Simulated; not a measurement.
# Charge state −1 of N_Si in Si (Fd-3m), part 2 of 2

One charge state (−1) of a substitutional impurity in Si (Fd-3m), run in a cell of 72 host atoms with 1 Si taken out and 1 N put in.

Plane-wave PAW DFT, PBEsol; relaxation and single points of a defect supercell at fixed charge in a uniform background.

So far: The starting structure; Geometry, PBEsol.

## (3) Single point

Level of this step: plane-wave PAW DFT, PBEsol; single point of a charged defect supercell on the structure relaxed with PBEsol.

This run also reports how far each state near the gap is spread.

qm1.point/input.yaml

```yaml
crystal:
  checkpoint: "../qm1.relax.run"
  host: checkpoint
total_charge: -1
basis:
  ecutwfc: 420
  xc_grid: 2
hamiltonian:
  xc: pbesol
kpoints:
  mp_grid: { grid: [1, 1, 1], shift: [0.25, 0.25, 0.25] }
scf:
  occupations: { method: fixed }
  max_iter: 60
output:
  forces: true
  eigenvalues: true
  charged_corrections:
    epsilon: 13.29
    static_epsilon: 13.29
    defect_position: [0.583333, 0.583333, 0.4375]
  eigenstates: { localisation: true }
  populations: true
  band_densities: [{ bands: [v1, v1] }, { bands: [c1, c1] }]
  write_density: true
  write_potential: true
  volumetric_format: npy
checkpoint:
  read: "../qm1.relax.run"
  write: "../qm1.point.run"
  compress: false
  write_wavefunctions: false
  write_every: 100000
```

The run is started by

```bash
> dft run input.yaml --threads 4 --pin off --max-ram 6594MiB --backend cpu --events-out ev --progress --plain --runs-dir out
```

Numbers of over 12 decimals in the logs are rounded to 6 here.

Output:

```text
[...]
crystal.checkpoint: the structure is that of <dir>, a `relax` run, at its step 6: its result, under pbesol at a charge of -1 e; 72 atoms read, 0 with a starting moment; crystal.structure_sha256 for this input is
[...]
Crystal: 72 atoms, lattice volume = 1443.893 Å³
Basis set: ecut = 420 eV, 28153 PW (Γ), exchange–correlation on 160×160×216 points (8 copies of the dense FFT grid, shifted against one another)
Bands: 217, of which v1, the nominal top of the filled ones, is band 145 counted from 1 (144 counted from 0)
Symmetry: 1 space group operations
[...]
k-points: 1
[...]
SCF iter   1: F=—  HF=-44493.812960 eV  |F-HF|=—  |Δ(HF+E_count)|=         —  Δρ=1.52e-6  dr2=3.65e-8  ethr=3.98e-11  ⟨swp⟩=3.0  Hψ=503  notcnv=0
[...]
SCF iter   2: F=-44493.812960 eV  HF=-44493.812960 eV  |F-HF|=2.39e-9  |Δ(HF+E_count)|=   3.50e-9  Δρ=9.27e-7  dr2=1.20e-8  ethr=1.26e-11  ⟨swp⟩=9.0  Hψ=1035  notcnv=0
SCF 1 converged in 2 iterations: F = -44493.812960 eV  dr2 = 1.20e-8
[...]
SCF converged after 2 iterations
Free energy (F): -44493.812960 eV
[...]
Internal energy: -44493.812960 eV  (E = F + TS)
E sigma→0 (E₀):  -44493.812960 eV
Fermi energy:    6.254599 eV
[...]
--- Forces (eV/Å), atoms counted from 1 ---
  atom   1  Si    -0.00181743    -0.00215910     0.00000356
  atom   2  Si    -0.00009132     0.00022814    -0.00019361
  [... 10 atoms left out ...]
  atom  13  Si     0.00074515    -0.00273812    -0.00167255
  [... 15 atoms left out ...]
  atom  29  Si    -0.00071154     0.00045342    -0.00222581
  [... 5 atoms left out ...]
  atom  35  N     -0.01085793     0.01509321    -0.00678135
  atom  36  Si    -0.00104044     0.00119098    -0.00006339
  atom  37  Si     0.00229666     0.00222803    -0.00000299
  atom  38  Si    -0.00372610    -0.00378142     0.00327573
  [... 2 atoms left out ...]
  atom  41  Si    -0.00159699    -0.00035758     0.00103767
  [... 2 atoms left out ...]
  atom  44  Si     0.00765849    -0.00491534     0.00816223
  [... 12 atoms left out ...]
  atom  57  Si    -0.00046936    -0.00250072     0.00096745
  [... 2 atoms left out ...]
  atom  60  Si     0.00617582    -0.00650979    -0.00477186
  [... 12 atoms left out ...]
  max |Σ_I F_I| component: 1.87e-5 eV/Å
--- Charged-cell corrections in eV (Makov–Payne, q = -1.000 e, ε = 13.290) ---
[...]
E_corr1          = +0.136236  (monopole, q²α_M/2εL)
[...]
--- Band table (eV) ---
[...]
--- Löwdin populations: 72 sites ---
  site symbol       q [e]
     0     Si      3.9732
     1     Si      3.9733
  [... 10 atoms left out ...]
    12     Si      3.9794
  [... 15 atoms left out ...]
    28     Si      3.9793
  [... 5 atoms left out ...]
    34      N      5.7862
    35     Si      3.7524
    36     Si      3.9905
    37     Si      3.7128
  [... 2 atoms left out ...]
    40     Si      3.9791
  [... 2 atoms left out ...]
    43     Si      3.7557
  [... 12 atoms left out ...]
    56     Si      3.9786
  [... 2 atoms left out ...]
    59     Si      3.7610
  [... 12 atoms left out ...]
  spilling = 0.009501 (of n_electrons = 290.000000)
--- Band densities, each state counted as filled ---
  window                                       electrons  max residual (eV)  cut levels
  bands: [v1, v1]                               2.000000            9.0e-10           0
  bands: [c1, c1]                               2.000000             9.2e-5           0
```

The job ended after 14 s (4 threads of Arm Neoverse V2, shared host; peak memory 1.9 GiB).

States next to the filling edge at the first k-point, on the run's own zero (eigenstates.tsv). The participation number counts the atoms that a state is spread over, of 72; bands count from 0.

```
spin  band  energy (eV)  occupation  participation  largest share on  share
both   139        5.280        2.00           65.6              Si71   0.02
both   140        5.368        2.00           67.8              Si66   0.02
both   141        5.520        2.00           64.1               Si3   0.02
both   142        5.894        2.00           68.1               Si6   0.02
both   143        5.927        2.00           68.4              Si19   0.02
both   144        6.255        2.00           23.1               N35   0.09
both   145        6.795        0.00           70.0              Si36   0.02
both   146        7.002        0.00           70.1              Si36   0.02
both   147        7.202        0.00           69.7              Si36   0.02
both   148        7.392        0.00           50.1              Si60   0.04
both   149        7.476        0.00           57.0              Si38   0.04
```

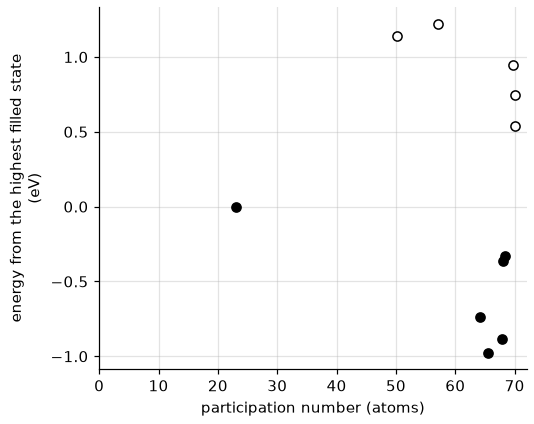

States next to the filling edge at the first k-point: energy against spread. Filled marks are occupied, open marks empty.

Under PBEsol at one point at (¼, ¼, ¼), the highest filled state is spread over 23 of 72 atoms, and the lowest empty one, 0.54 eV above it, is spread over 70 of 72 atoms.

Löwdin populations of the atoms near the centre, and their excess over far atoms of the same element, which can also hold differences between inequivalent host sites (the log counts sites from 0):

```
atom  distance from the centre (Å)  electrons  excess
 N35                          0.02      5.786       -
Si38                          1.96      3.713  -0.264
Si36                          2.00      3.752  -0.224
Si44                          2.03      3.756  -0.221
Si60                          2.03      3.761  -0.215
Si13                          3.69      3.979   0.003
Si29                          3.69      3.979   0.003
Si41                          3.70      3.979   0.003
```

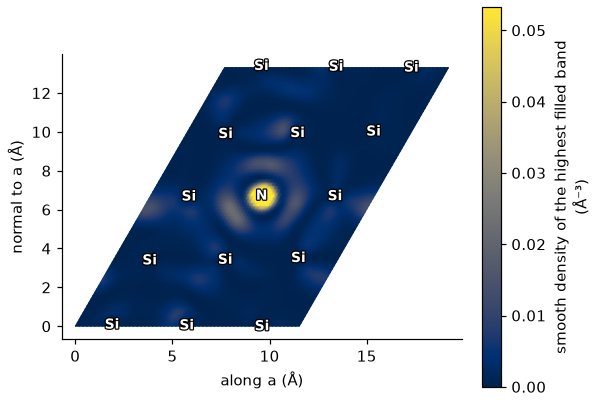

Smooth density of the highest filled band in the ac plane at fractional y = 0.583, through the centre, with atoms of Si and N within 0.45 Å of it.

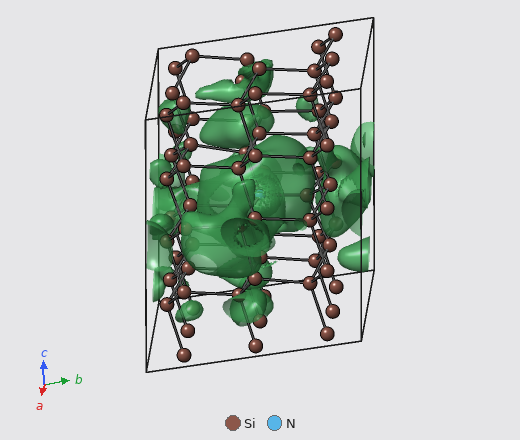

Surface of smooth density of the highest filled band = 0.0029 Å⁻³, which holds about 70 % of the integral of its size.

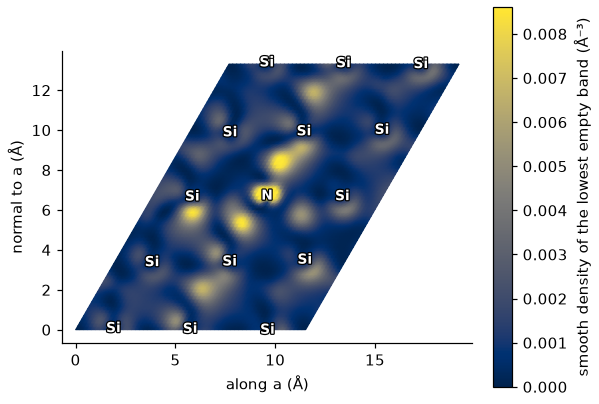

Smooth density of the lowest empty band in the ac plane at fractional y = 0.583, through the centre, with atoms of Si and N within 0.45 Å of it.

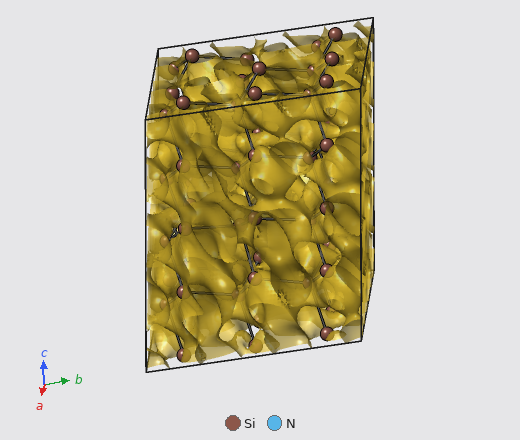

Surface of smooth density of the lowest empty band = 0.0013 Å⁻³, which holds about 70 % of the integral of its size.

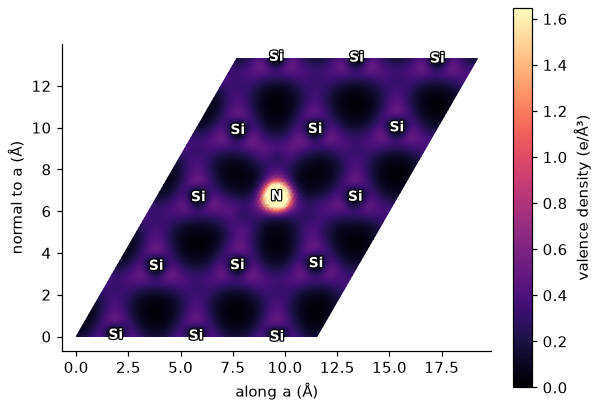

Valence density in the ac plane at fractional y = 0.583, through the centre, with atoms of Si and N within 0.45 Å of it. It is the smooth field of the valence electrons, not physical close to the nuclei.

From the caveats of place-levels on the PBEsol run of this state at one point at (¼, ¼, ¼), each cut to its opening words:

- charge −1: how wide its charge is, is not read beside other atoms or cores, and a band state would take no correction

## (4) Summary of results

| Quantity | Value |
| --- | --- |
| charge | −1 |
| total moment | none, the run has no spin polarisation |
| energy gained in the first finished relaxation of this state as set up | 3.26 eV, from the randomly displaced start |
| largest displacement from the ideal sites | 0.39 Å |
| neighbours of N35 | Si 1.96, Si 2.02, Si 2.03, Si 2.03, Si 3.69, Si 3.69, Si 3.70, Si 3.71, Si 3.71, Si 3.74, Si 3.75 Å |
| correction by place-levels, image charge and alignment (PBEsol) | 0.16 eV |
| move of N35 off its site | 0.02 Å |
| highest filled state at the first k-point | spread over 23 of 72 atoms |
| lowest empty state at the first k-point | 0.54 eV above it, spread over 70 of 72 atoms |

What this shows: At charge −1 the cell relaxes by 3.26 eV from its start (a figure that depends in part on that start) in its first finished relaxation; after the last one (PBEsol) atoms stand up to 0.39 Å from the ideal sites; at the first k-point the highest filled state is spread over 23 of 72 atoms and the lowest empty one lies 0.54 eV above it. place-levels (PBEsol) holds charge −1 at 0 μB, and puts (0/−1) at 0.23 eV above the valence top, with a gap of 0.43 eV. The energy fell by 3.259 eV from the randomly displaced start; against the sites as typed, Si38 ends farthest off, by 0.39 Å, once the mean shift is taken out. Keep in mind: one k-point off the zone centre stands for the whole zone; PBEsol makes the gap too small and tends to spread out bound carriers.

[Logs are printed without paths, hosts, clocks, repeated set-up lines and the standing remarks that a program may print on its own settings, such as how far it seeks lower states.]

[Hosts, paths, dates, database ids (printed as entryN), source tags and the programs' standing remarks are cut or masked in the printed files.]

[A defect's name tells the site on which it was built; relaxed atoms can leave that site.]

[For some hosts the program warned that the k-mesh of the response run may be too coarse for force constants and the static dielectric constant; such warnings are not shown here.]
